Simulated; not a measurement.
# An interface of Pd on CdS, part 2 of 2

This session takes CdS and sets out to strain Pd to the base's plane, then build the interface, and read its line-up and energy.

DFT LDA, scalar-relativistic, plane waves, PAW.

## (6) Relaxing the stack

input.yaml

```yaml
crystal:
  lattice:
    - [6.6368160646, 0.0, 0.0]
    - [0.0, 8.1483235676, 0.0]
    - [0.0, 0.0, 13.370082589]
  atoms:
    - { symbol: Cd, position: [0.0004798672, 0.5, 0.0373969268] }
    - { symbol: Cd, position: [0.0004798672, 1.0, 0.0373969268] }
    - { symbol: S, position: [0.3765201328, 0.5, 0.0373969268] }
    - { symbol: S, position: [0.3765201328, 1.0, 0.0373969268] }
    - { symbol: Cd, position: [0.5004798672, 0.75, 0.1253626662] }
    - { symbol: Cd, position: [0.5004798672, 1.25, 0.1253626662] }
    - { symbol: S, position: [0.8765201328, 0.75, 0.1253626662] }
    - { symbol: S, position: [0.8765201328, 1.25, 0.1253626662] }
    - { symbol: Cd, position: [0.0004798672, 0.75, 0.3012941451] }
    - { symbol: Cd, position: [0.0004798672, 1.25, 0.3012941451] }
    - { symbol: S, position: [0.3765201328, 0.75, 0.3012941451] }
    - { symbol: S, position: [0.3765201328, 1.25, 0.3012941451] }
    - { symbol: Cd, position: [0.5004798672, 1.0, 0.3892598846] }
    - { symbol: Cd, position: [0.5004798672, 1.5, 0.3892598846] }
    - { symbol: S, position: [0.8765201328, 1.0, 0.3892598846] }
    - { symbol: S, position: [0.8765201328, 1.5, 0.3892598846] }
    - { symbol: Pd, position: [0.8765201328, 1.5, 0.5754965801] }
    - { symbol: Pd, position: [0.8765201328, 1.1666666667, 0.5754965801] }
    - { symbol: Pd, position: [0.8765201328, 0.8333333333, 0.5754965801] }
    - { symbol: Pd, position: [1.2098534661, 1.6666666667, 0.6341554771] }
    - { symbol: Pd, position: [1.2098534661, 1.3333333333, 0.6341554771] }
    - { symbol: Pd, position: [1.2098534661, 1.0, 0.6341554771] }
    - { symbol: Pd, position: [1.5431867995, 1.8333333333, 0.692814374] }
    - { symbol: Pd, position: [1.5431867995, 1.5, 0.692814374] }
    - { symbol: Pd, position: [1.5431867995, 1.1666666667, 0.692814374] }
    - { symbol: Pd, position: [1.8765201328, 2.0, 0.751473271] }
    - { symbol: Pd, position: [1.8765201328, 1.6666666667, 0.751473271] }
    - { symbol: Pd, position: [1.8765201328, 1.3333333333, 0.751473271] }
    - { symbol: Pd, position: [2.2098534661, 2.1666666666, 0.810132168] }
    - { symbol: Pd, position: [2.2098534661, 1.8333333333, 0.810132168] }
    - { symbol: Pd, position: [2.2098534661, 1.5, 0.810132168] }
    - { symbol: Pd, position: [2.5431867994, 2.3333333333, 0.868791065] }
    - { symbol: Pd, position: [2.5431867994, 2.0, 0.868791065] }
    - { symbol: Pd, position: [2.5431867994, 1.6666666666, 0.868791065] }
    - { symbol: Pd, position: [2.8765201328, 2.5, 0.927449962] }
    - { symbol: Pd, position: [2.8765201328, 2.1666666666, 0.927449962] }
    - { symbol: Pd, position: [2.8765201328, 1.8333333333, 0.927449962] }
basis:
  ecutwfc: 420
kpoints:
  mp_grid: { grid: [5, 5, 2] }
hamiltonian:
  xc: lda
scf:
  occupations: { method: gaussian, width: 0.1 }
output:
  forces: true
  stress: true
  eigenvalues: true
  populations: true
  write_density: true
  write_potential: true
  elf: true
  volumetric_format: npy
relax:
  adjacent_minimum: "off"
  f_tol: 0.02
  max_steps: 70
  cell: { fix: [a, b, gamma, alpha, beta], stress_tol: 0.15 }
```

On the command line:

```console
$ dft run input.yaml --threads 8 --pin off --max-ram 20480MiB --backend cpu --events-out ev --progress --plain --runs-dir out
```

Log:

```text
Warning: RAYON_NUM_THREADS=8 ignored (pool sized by the plan → 8); use --threads N
Engine: dft, aarch64-unknown-linux-gnu
Pseudopotentials: kind: paw
Pseudopotential: Cd, paw, valence charge 20, recommended cutoff 420 eV (normal), Cd.paw
Pseudopotential: S, paw, valence charge 6, recommended cutoff 420 eV (normal), S.paw
Pseudopotential: Pd, paw, valence charge 18, recommended cutoff 420 eV (normal), Pd.paw
Functional definition: SPW92
  exchange = slater_x
  correlation = pw_c
Crystal: 37 atoms, lattice volume = 723.040 Å³
Basis set: ecut = 420 eV, 14173 PW (Γ)
Bands: 352, of which v1, the nominal top of the filled ones, is band 293 counted from 1 (292 counted from 0)
Symmetry: 2 space group operations
Space group: Pm (ITA 6), of the structure as read, at distance tolerance 9.0e-5 Å
k-points: 18 of 50 (time reversal used)
Non-local potential: Cd, projectors of the file, l = 0: 3, l = 1: 2, l = 2: 2, l = 3: 1
Non-local potential: S, projectors of the file, l = 0: 2, l = 1: 2, l = 2: 2
Non-local potential: Pd, projectors of the file, l = 0: 2, l = 1: 2, l = 2: 2, l = 3: 1
PAW form: soft (Blöchl's): semilocal exchange-correlation on the pseudo side does not see the compensation charge
PAW frozen core: Cd, regenerated for the run's functional, and the local potential with it (the file was generated under x = pbe(κ = 0.804, μ = 0.2195149727645171), c = pbe(β = 0.06672455060314922))
PAW frozen core: S, regenerated for the run's functional, and the local potential with it (the file was generated under x = pbe(κ = 0.804, μ = 0.2195149727645171), c = pbe(β = 0.06672455060314922))
PAW frozen core: Pd, regenerated for the run's functional, and the local potential with it (the file was generated under x = pbe(κ = 0.804, μ = 0.2195149727645171), c = pbe(β = 0.06672455060314922))
PAW one-centre angular grid: Cd, 590 points (default); XC on 64 Gauss nodes
PAW one-centre angular grid: S, 110 points (default); XC on 64 Gauss nodes
PAW one-centre angular grid: Pd, 590 points (default); XC on 64 Gauss nodes
Initial density: superposition of atomic densities (neutral atoms: chi_scale 0, normalization atom), corrected by the library's trained network
Initial wavefunctions: pseudopotential atomic-orbital guess
Functional: x = slater, c = lda
SCF iter   1: F=—  HF=-215619.260553 eV  |F-HF|=—  |Δ(HF+E_count)|=         —  Δρ=1.72e-2  dr2=6.08e0  ethr=1.77e-3  ⟨swp⟩=5.1  Hψ=22811  notcnv=0  defer=198
preconditioner: auto → LDOS  [metal: Δε(μ)=0.004 eV  Ē_g=8.840 eV  σ=0.100 eV  W_gap=0.02  n_scr=228 (ndim 8)  ℏωp=26.0 eV  f_vac=0.117  D(μ)=45.10/eV (n_scr^D=460)  β→1.0]
SCF iter   2: F=—  HF=-215619.170789 eV  |F-HF|=—  |Δ(HF+E_count)|=   8.98e-2  Δρ=1.51e-2  dr2=1.54e0  ethr=1.04e-3  ⟨swp⟩=2.0  Hψ=11824  notcnv=0  defer=848
SCF iter   3: F=—  HF=-215618.770320 eV  |F-HF|=—  |Δ(HF+E_count)|=   4.00e-1  Δρ=4.20e-3  dr2=3.82e-1  ethr=2.63e-4  ⟨swp⟩=2.0  Hψ=10000  notcnv=0  defer=848
SCF iter   4: F=—  HF=-215618.748883 eV  |F-HF|=—  |Δ(HF+E_count)|=   2.14e-2  Δρ=2.12e-3  dr2=1.15e-1  ethr=6.52e-5  ⟨swp⟩=1.8  Hψ=7031  notcnv=0  defer=838
SCF iter   5: F=—  HF=-215618.742749 eV  |F-HF|=—  |Δ(HF+E_count)|=   6.13e-3  Δρ=1.06e-3  dr2=1.63e-2  ethr=1.96e-5  ⟨swp⟩=1.1  Hψ=5507  notcnv=0  defer=838
SCF iter   6: F=—  HF=-215618.741608 eV  |F-HF|=—  |Δ(HF+E_count)|=   1.14e-3  Δρ=5.08e-4  dr2=3.50e-3  ethr=2.78e-6  ⟨swp⟩=1.9  Hψ=5862  notcnv=0  defer=837
SCF iter   7: F=—  HF=-215618.741326 eV  |F-HF|=—  |Δ(HF+E_count)|=   2.82e-4  Δρ=2.90e-4  dr2=1.31e-3  ethr=5.98e-7  ⟨swp⟩=2.0  Hψ=6153  notcnv=0  defer=837
SCF iter   8: F=—  HF=-215618.741223 eV  |F-HF|=—  |Δ(HF+E_count)|=   1.02e-4  Δρ=1.49e-4  dr2=3.56e-4  ethr=2.23e-7  ⟨swp⟩=2.0  Hψ=5921  notcnv=0  defer=837
SCF iter   9: F=—  HF=-215618.741171 eV  |F-HF|=—  |Δ(HF+E_count)|=   5.23e-5  Δρ=5.97e-5  dr2=4.82e-5  ethr=6.07e-8  ⟨swp⟩=2.0  Hψ=8433  notcnv=0  defer=837
SCF iter  10: F=—  HF=-215618.740763 eV  |F-HF|=—  |Δ(HF+E_count)|=   4.08e-4  Δρ=2.44e-5  dr2=8.60e-6  ethr=8.22e-9  ⟨swp⟩=2.1  Hψ=8549  notcnv=0  defer=836
SCF iter  11: F=—  HF=-215618.740762 eV  |F-HF|=—  |Δ(HF+E_count)|=   6.19e-7  Δρ=1.26e-5  dr2=2.30e-6  ethr=1.47e-9  ⟨swp⟩=2.1  Hψ=7425  notcnv=0  defer=836
SCF iter  12: F=—  HF=-215618.740762 eV  |F-HF|=—  |Δ(HF+E_count)|=   1.81e-7  Δρ=6.22e-6  dr2=7.22e-7  ethr=3.92e-10  ⟨swp⟩=2.1  Hψ=6915  notcnv=0  defer=836
SCF iter  13: F=—  HF=-215618.740762 eV  |F-HF|=—  |Δ(HF+E_count)|=   4.56e-8  Δρ=3.46e-6  dr2=1.88e-7  ethr=1.23e-10  ⟨swp⟩=1.1  Hψ=5489  notcnv=0  defer=836
SCF iter  14: F=-215618.740762 eV  HF=-215618.740762 eV  |F-HF|=3.65e-8  |Δ(HF+E_count)|=   1.19e-8  Δρ=1.47e-6  dr2=3.88e-8  ethr=1.71e-11  ⟨swp⟩=13.6  Hψ=42930  notcnv=0
SCF 1 converged in 14 iterations: F = -215618.740762 eV  dr2 = 3.88e-8
relax step   1: F+E_penalty+E_count = -215618.74076182 eV  Δ(F+E_penalty+E_count) = +0.000e0 eV  max|allowed force component| = 5.045e1 eV/Å  Δτ_max = 0.0000 Å  P = +5.966 GPa  Ω = 723.040 Å³  fix = [a, b, alpha, beta, gamma]  reactions: a +2.989, b -0.384 GPa; beta -11.762 GPa/rad  (14 SCF iters, dr2 threshold 1.00e-7 eV, accepted)
[... from here on, the SCF cycles and remarks between the steps are left out, and one step in 5 is shown ...]
relax step   2: F+E_penalty+E_count = -215630.97110652 eV  Δ(F+E_penalty+E_count) = -1.223e1 eV  max|allowed force component| = 9.170e0 eV/Å  Δτ_max = 0.1950 Å  P = +0.098 GPa  Ω = 724.936 Å³  energy of the carried Pulay correction = -3.765e-4 eV  fix = [a, b, alpha, beta, gamma]  reactions: a -0.698, b -1.157 GPa; beta -4.331 GPa/rad  (12 SCF iters, dr2 threshold 3.70e-6 eV, accepted)
relax step   5: F+E_penalty+E_count = -215637.37187873 eV  Δ(F+E_penalty+E_count) = -1.288e0 eV  max|allowed force component| = 1.421e0 eV/Å  Δτ_max = 0.1979 Å  P = +0.658 GPa  Ω = 678.754 Å³  energy of the carried Pulay correction = +9.082e-3 eV  fix = [a, b, alpha, beta, gamma]  reactions: a +0.863, b +0.679 GPa; beta -2.437 GPa/rad  (10 SCF iters, dr2 threshold 3.70e-6 eV, accepted)
relax step  10: F+E_penalty+E_count = -215640.47218300 eV  Δ(F+E_penalty+E_count) = -3.513e-1 eV  max|allowed force component| = 3.891e-1 eV/Å  Δτ_max = 0.2000 Å  P = +0.793 GPa  Ω = 643.470 Å³  energy of the carried Pulay correction = +1.674e-2 eV  fix = [a, b, alpha, beta, gamma]  reactions: a +1.921, b +0.229 GPa; beta -1.024 GPa/rad  (10 SCF iters, dr2 threshold 3.70e-6 eV, accepted)
relax step  15: F+E_penalty+E_count = -215640.91798348 eV  Δ(F+E_penalty+E_count) = -7.596e-3 eV  max|allowed force component| = 3.165e-2 eV/Å  Δτ_max = 0.0508 Å  P = +0.508 GPa  Ω = 632.558 Å³  energy of the carried Pulay correction = +1.919e-2 eV  fix = [a, b, alpha, beta, gamma]  reactions: a +1.893, b -0.480 GPa; beta -0.464 GPa/rad  (9 SCF iters, dr2 threshold 2.84e-7 eV, accepted)
relax step  17: F+E_penalty+E_count = -215640.90439287 eV  Δ(F+E_penalty+E_count) = +1.430e-2 eV  max|allowed force component| = 1.046e-2 eV/Å  Δτ_max = 0.0000 Å  P = +0.408 GPa  Ω = 632.841 Å³  fix = [a, b, alpha, beta, gamma]  reactions: a +1.832, b -0.572 GPa; beta -0.466 GPa/rad  stress off target by 3.58e-2 GPa on what of the cell is left free  SCF on the basis re-selected at this cell (its energy is not comparable with the rows above)  (8 SCF iters)
[... 1 line left out ...]
SCF converged after 8 iterations
Free energy (F): -215640.904393 eV
Harris-Foulkes:  -215640.904393 eV  (|F-HF|=8.44e-10)
Internal energy: -215640.732497 eV  (E = F + TS)
E sigma→0 (E₀):  -215640.818445 eV
Entropy (-TS):   -0.171896 eV (-4.646 meV/atom)
Fermi energy:    14.831217 eV
--- Per-component energies (eV) ---
  E_band       = -7384.393329
  E_kinetic    = 15721.593197
  E_local      = -105071.861918  (includes V_loc(G=0)·N_el)
  E_nonlocal   = 5249.625547
  E_hartree    = 47498.112974
  E_xc         = -5709.078382
  E_vxc        = -6928.935771  (∫ρ·V_xc dr)
  E_paw        = -112213.004236  (= ΣΔE_a)
  E_vpaw       = -11351.043592  (= ΣTr[D̂ρ^β])
  E_aug_tail   = 0.004325  (compensation charges beyond the density's cutoff)
  E_ewald      = -61137.777544
  E_core_change = 21.653540  (= ΣΔE_core)
  E_smearing   = -0.171896  (= −TS)
  E_closure    = 0.000000  (closes the sum)
  Σ components = -215640.904393   (vs F -215640.904393, Δ=0.00e0)
--- Forces (eV/Å), atoms counted from 1 ---
  atom   1  Cd    -0.00005070    -0.00000000     0.00202574
  atom   2  Cd    -0.00104938    -0.00000000     0.00217308
  atom   3  S     -0.00405174     0.00000000     0.00273726
  atom   4  S      0.00112157     0.00000000    -0.00645066
  atom   5  Cd     0.00097948    -0.00357390    -0.00205856
  atom   6  Cd     0.00097948     0.00357390    -0.00205856
  atom   7  S     -0.00015737     0.00234547    -0.00458718
  atom   8  S     -0.00015737    -0.00234547    -0.00458718
  atom   9  Cd    -0.00041259     0.00065203    -0.00023596
  atom  10  Cd    -0.00041259    -0.00065203    -0.00023596
  atom  11  S     -0.00060604     0.00060724     0.00283488
  atom  12  S     -0.00060604    -0.00060724     0.00283488
  atom  13  Cd    -0.00044603     0.00000000    -0.00065339
  atom  14  Cd    -0.00051614    -0.00000000    -0.00123085
  atom  15  S      0.00337835    -0.00000000     0.00411289
  atom  16  S      0.00037092    -0.00000000    -0.00154573
  atom  17  Pd     0.00139915    -0.00000000     0.00358657
  atom  18  Pd    -0.00176440     0.00017289     0.00063824
  atom  19  Pd    -0.00176440    -0.00017289     0.00063824
  atom  20  Pd     0.00285068    -0.00274447     0.00302317
  atom  21  Pd     0.00285068     0.00274447     0.00302317
  atom  22  Pd    -0.00181426     0.00000000    -0.00023992
  atom  23  Pd     0.00124859    -0.00375725     0.00244737
  atom  24  Pd    -0.00258319     0.00000000     0.00366289
  atom  25  Pd     0.00124859     0.00375725     0.00244737
  atom  26  Pd     0.00522279     0.00000000    -0.01046475
  atom  27  Pd    -0.00209607     0.00102145     0.00189647
  atom  28  Pd    -0.00209607    -0.00102145     0.00189647
  atom  29  Pd     0.00130071     0.00329229    -0.00153333
  atom  30  Pd     0.00130071    -0.00329229    -0.00153333
  atom  31  Pd     0.00065962    -0.00000000    -0.00356609
  atom  32  Pd    -0.00309347    -0.00163902    -0.00477272
  atom  33  Pd    -0.00162955     0.00000000     0.00426935
  atom  34  Pd    -0.00309347     0.00163902    -0.00477272
  atom  35  Pd     0.00487178     0.00000000    -0.00514384
  atom  36  Pd    -0.00069273    -0.00123548     0.00570832
  atom  37  Pd    -0.00069273     0.00123548     0.00570832
  max |Σ_I F_I| component: 6.04e-6 eV/Å
--- Stress (GPa, compression-positive) ---
        1.831591      -0.000000       0.466419
       -0.000000      -0.572230      -0.000000
        0.466419      -0.000000      -0.035795
  P = ⅓ Tr σ = 0.4079 GPa (4.079 kbar)
--- Band table (eV; the first three rows and the last of 18) ---
[... 4 lines left out ...]
--- Relaxed structure (16 steps of the walk, 16 accepted, 1 SCFs on fresh bases) ---
  F+E_penalty+E_count = -215640.90439287 eV   max|allowed force component| = 1.046e-2 eV/Å   (the final SCF, on the basis selected at the relaxed cell)
  cell:  # Å, volume = 632.8408 Å³
    - [6.6368160646, 5.008265768601775e-111, 1.078111155899782e-79]
    - [6.148877654267449e-111, 8.1483235676, -1.8402265570580814e-95]
    - [2.171890113301053e-79, -3.019514486166202e-95, 11.702171085020062]
  atoms:
    - { symbol: Cd, position: [0.16160763356149077, 0.5, 0.0280724040718259] }
    - { symbol: Cd, position: [0.17107716485018581, 1.0, 0.012917441960668916] }
    - { symbol: S, position: [0.5370861446237131, 0.5, 0.03783834470190007] }
    - { symbol: S, position: [0.5704018205918169, 1.0, 0.05159694299774601] }
    - { symbol: Cd, position: [0.6573423539806402, 0.7346474837886601, 0.1708709455077035] }
    - { symbol: Cd, position: [0.6573423539806401, 1.2653525162113395, 0.1708709455077035] }
    - { symbol: S, position: [1.0277699698010874, 0.7566766687004772, 0.11930995808020359] }
    - { symbol: S, position: [1.0277699698010874, 1.2433233312995227, 0.11930995808020359] }
    - { symbol: Cd, position: [0.06349383054113865, 0.7419101566761772, 0.35953818421429495] }
    - { symbol: Cd, position: [0.06349383054113865, 1.258089843323823, 0.35953818421429495] }
    - { symbol: S, position: [0.42496571043760517, 0.7577428172406603, 0.3318017344018546] }
    - { symbol: S, position: [0.42496571043760517, 1.2422571827593396, 0.3318017344018546] }
    - { symbol: Cd, position: [0.46155979884120707, 1.0, 0.46601720888585424] }
    - { symbol: Cd, position: [0.43615111627260855, 1.4999999999999998, 0.4512500189245308] }
    - { symbol: S, position: [0.8471554164763749, 1.0, 0.37601577440225464] }
    - { symbol: S, position: [0.8376458747075984, 1.4999999999999998, 0.33633423579780913] }
    - { symbol: Pd, position: [0.8210864850623574, 1.4999999999999998, 0.5319945806676302] }
    - { symbol: Pd, position: [0.8118042053638368, 1.1696958053199444, 0.5365127007982515] }
    - { symbol: Pd, position: [0.8118042053638368, 0.8303041946800549, 0.5365127007982515] }
    - { symbol: Pd, position: [1.1569624502706037, 1.6677299126215044, 0.591980227105193] }
    - { symbol: Pd, position: [1.1569624502706037, 1.3322700873784954, 0.591980227105193] }
    - { symbol: Pd, position: [1.1440179888864648, 1.0, 0.6065908877707887] }
    - { symbol: Pd, position: [1.473704457345624, 1.8299442061374154, 0.6706698802776233] }
    - { symbol: Pd, position: [1.482786088219376, 1.4999999999999998, 0.6734595770153903] }
    - { symbol: Pd, position: [1.473704457345624, 1.1700557938625844, 0.6706698802776233] }
    - { symbol: Pd, position: [1.8090077595133467, 2.0, 0.7408250573386375] }
    - { symbol: Pd, position: [1.8115003745528322, 1.670272904649308, 0.7313698524442787] }
    - { symbol: Pd, position: [1.8115003745528322, 1.3297270953506917, 0.7313698524442787] }
    - { symbol: Pd, position: [2.1373854437918074, 2.1706883959288814, 0.8065071309606597] }
    - { symbol: Pd, position: [2.1373854437918074, 1.829311604071119, 0.8065071309606597] }
    - { symbol: Pd, position: [2.1413146737397106, 1.4999999999999998, 0.7962353788230525] }
    - { symbol: Pd, position: [2.4671249757378155, 2.3299015568555324, 0.8761553970322488] }
    - { symbol: Pd, position: [2.480552203799243, 2.0, 0.8680551162072926] }
    - { symbol: Pd, position: [2.4671249757378155, 1.6700984431444668, 0.8761553970322488] }
    - { symbol: Pd, position: [2.814781358752754, 2.5, 0.9237134668373876] }
    - { symbol: Pd, position: [2.8212918584778857, 2.172014763965021, 0.951922362176305] }
    - { symbol: Pd, position: [2.8212918584778857, 1.8279852360349793, 0.951922362176305] }
--- Löwdin populations: 37 sites ---
  site symbol       q [e]
     0     Cd     19.0228
     1     Cd     19.0999
     2      S      6.9116
     3      S      6.8359
     4     Cd     18.7983
     5     Cd     18.7983
     6      S      6.9549
     7      S      6.9549
     8     Cd     18.9077
     9     Cd     18.9077
    10      S      6.9892
    11      S      6.9892
    12     Cd     19.1846
    13     Cd     19.1861
    14      S      6.8694
    15      S      6.9049
    16     Pd     17.3421
    17     Pd     17.3736
    18     Pd     17.3736
    19     Pd     17.4753
    20     Pd     17.4753
    21     Pd     17.4447
    22     Pd     17.3980
    23     Pd     17.4134
    24     Pd     17.3980
    25     Pd     17.3774
    26     Pd     17.3735
    27     Pd     17.3735
    28     Pd     17.4143
    29     Pd     17.4143
    30     Pd     17.4169
    31     Pd     17.4072
    32     Pd     17.3393
    33     Pd     17.4072
    34     Pd     17.3722
    35     Pd     17.3503
    36     Pd     17.3503
  spilling = 0.022856 (of n_electrons = 586.000000)
```

Run time: 39 min. Hardware: 8 threads of Arm Neoverse V2, shared host; peak memory 9.8 GiB.

The steps of the relaxation:

```csv
step,energy from step 1 (eV/cell),largest force component (eV/Å),pressure (GPa),volume (Å³)
1,0.0000,50.4492,5.97,723.04
2,-12.2303,9.1702,0.10,724.94
3,-15.1486,5.7710,-0.30,709.28
4,-17.3434,2.4876,0.37,691.93
5,-18.6311,1.4211,0.66,678.75
6,-19.4951,1.0002,0.34,672.24
7,-20.3229,0.7653,0.68,662.39
8,-20.9087,0.5742,0.64,656.09
9,-21.3801,0.4785,0.93,648.52
10,-21.7314,0.3891,0.79,643.47
11,-22.0354,0.1817,0.42,638.10
12,-22.0980,0.5907,1.13,631.39
13,-22.1555,0.1312,0.69,631.56
14,-22.1696,0.0674,0.19,634.03
15,-22.1772,0.0316,0.51,632.56
16,-22.1779,0.0105,0.41,632.84
17,-22.1636,0.0105,0.41,632.84
```

Step 1 is the start. Step 17 repeats the geometry before it on a plane-wave basis chosen anew for that cell, so its energy need not be comparable with the rows above.

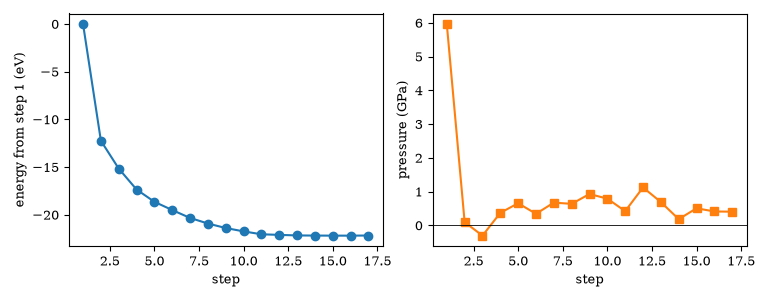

Energy and pressure along the relaxation.

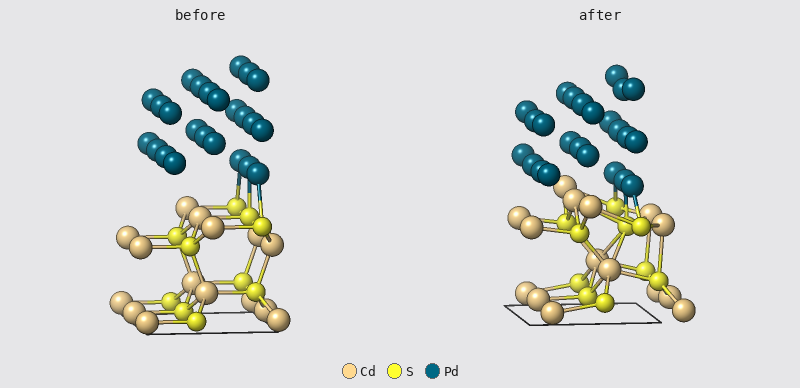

Before and after, at one scale.

|  | before | after | change |
| --- | --- | --- | --- |
| a (Å) | 6.637 | 6.637 | 0.0 % |
| b (Å) | 8.148 | 8.148 | 0.0 % |
| c (Å) | 13.370 | 11.702 | -12.5 % |
| volume (Å³/atom) | 19.54 | 17.10 | -12.5 % |
| shortest distance (Å) | 1.685 | 2.229 | +32.3 % |
| space group (0.01 Å) | Pm | Pm | same |

The run keeps the 2 symmetry operations of the start, so it could not have lowered the symmetry.

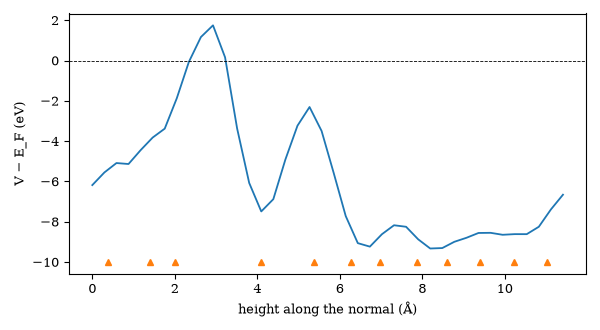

Plane-averaged electrostatic potential energy of an electron across the stack, counted from the Fermi level; triangles mark the atomic planes.

By site:

| atom | Löwdin electrons |
| --- | --- |
| Cd1 | 19.02 |
| Cd2 | 19.10 |
| S3 | 6.91 |
| S4 | 6.84 |
| Cd5 | 18.80 |
| Cd6 | 18.80 |
| S7 | 6.95 |
| S8 | 6.95 |
| Cd9 | 18.91 |
| Cd10 | 18.91 |
| S11 | 6.99 |
| S12 | 6.99 |
| Cd13 | 19.18 |
| Cd14 | 19.19 |
| S15 | 6.87 |
| S16 | 6.90 |
| Pd17 | 17.34 |
| Pd18 | 17.37 |
| Pd19 | 17.37 |
| Pd20 | 17.48 |
| Pd21 | 17.48 |
| Pd22 | 17.44 |
| Pd23 | 17.40 |
| Pd24 | 17.41 |
| Pd25 | 17.40 |
| Pd26 | 17.38 |
| Pd27 | 17.37 |
| Pd28 | 17.37 |
| Pd29 | 17.41 |
| Pd30 | 17.41 |
| Pd31 | 17.42 |
| Pd32 | 17.41 |
| Pd33 | 17.34 |
| Pd34 | 17.41 |
| Pd35 | 17.37 |
| Pd36 | 17.35 |
| Pd37 | 17.35 |

The Löwdin counts miss 13.39 of the 586 electrons, which the atomic orbitals do not span, so they are no charges.

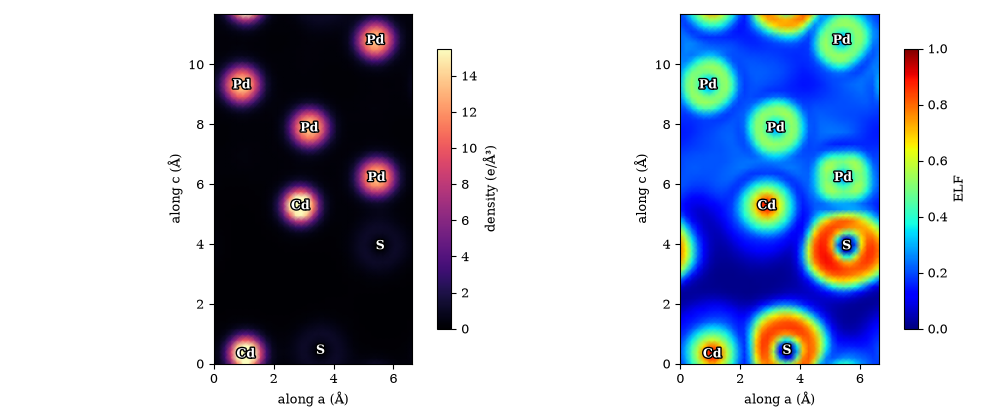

Density (left) and ELF (right) in a lattice plane of the grid's cell (edges 6.64 and 11.70 Å, at 0.500 of the third edge), which holds Cd and S and Pd. Only atoms in the plane are labelled; the density scale stops at 15.50 e/Å³. Both are smooth fields of the valence electrons: close to the nuclei they are not physical.

The highest ELF values outside the cores: 0.92 beside S, off the lines to its neighbours, 0.9 Å from S; 0.89 in the shell around S, 0.8 Å from S; 0.89 on the S–Cd line, 0.8 Å from S.

The plane's vectors are held, so a pressure remains.

## (7) Line-up and energies

| quantity | value |
| --- | --- |
| distance across the interface (one of the two) | 0.77 Å |
| slope of the mean potential in base and film | -0.057, +0.572 eV/Å |
| excess energy, both interfaces | 1.37 J/m² |

## (8) What came out

This closing draws on all 2 parts.

| quantity | value |
| --- | --- |
| strain of the film in the plane (xx, yy) | -0.2 %, +0.1 % |
| strain energy of the film | 3 meV/atom |
| excess energy, both interfaces (shift (0, 0)) | 1.37 J/m² |

**Reading.** The mean potential slopes too steeply across these thin layers for an offset or barrier to be read. Against the base's bulk and the strained film's bulk the cell costs 1.37 J/m² for its two interfaces.
